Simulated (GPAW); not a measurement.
# X-ray absorption near the O K edge of BaTiO₃

BaTiO₃ (space group Pm3̄m, No. 221), with a = 4.006 Å. The nearest neighbours of the O atom in question are two Ti at 2.00 Å. GPAW gave the spectrum, with LDA and dipole transitions into the empty bands. One of the 10 atoms of the repeated cell carries a full core hole. Each line is drawn as a Gaussian of 0.9 eV full width that widens to 3.5 eV at 25 eV.

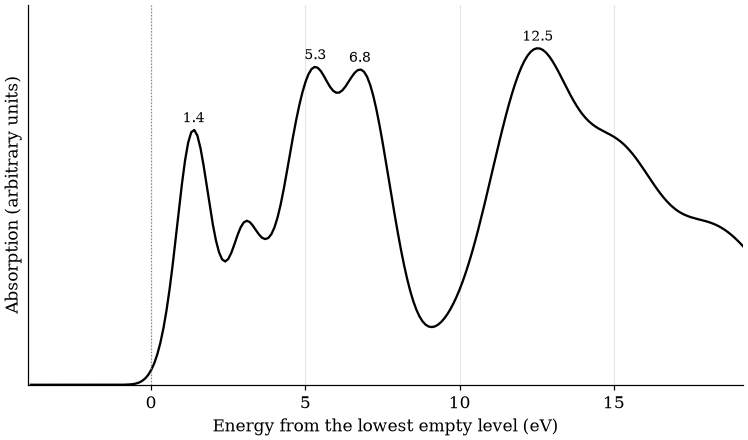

The curve peaks 12.5 eV above the lowest empty level, with others at 1.4 eV, 3.1 eV, 5.3 eV and 6.8 eV (76 %, 49 %, 94 % and 94 % of its height). The maximum at 1.4 eV comes from O 2p character mixed into the empty d states of the Ti neighbours, which lie lowest in such a compound. The holes repeat every 5.7 Å, close enough that they may still act on each other. BaTiO₃ takes this structure only under other conditions, such as another temperature or pressure, or with additions.

Values given without a source come from calculations.

Measured cost of the runs behind these results (GPAW, LDA, BaTiO3, cutoff 500 eV), all on 2 MPI ranks of Arm Neoverse V2, shared host:

| run | atoms | k-mesh | spectrum's k-mesh | empty bands | core hole | wall time |
| --- | --- | --- | --- | --- | --- | --- |
| SCF | 5 | 6×6×6 | – | – | – | 19 s |
| core-level spectrum | 10 | 5×5×5 | 6×6×6 | 90 | FCH | 2.9 min |
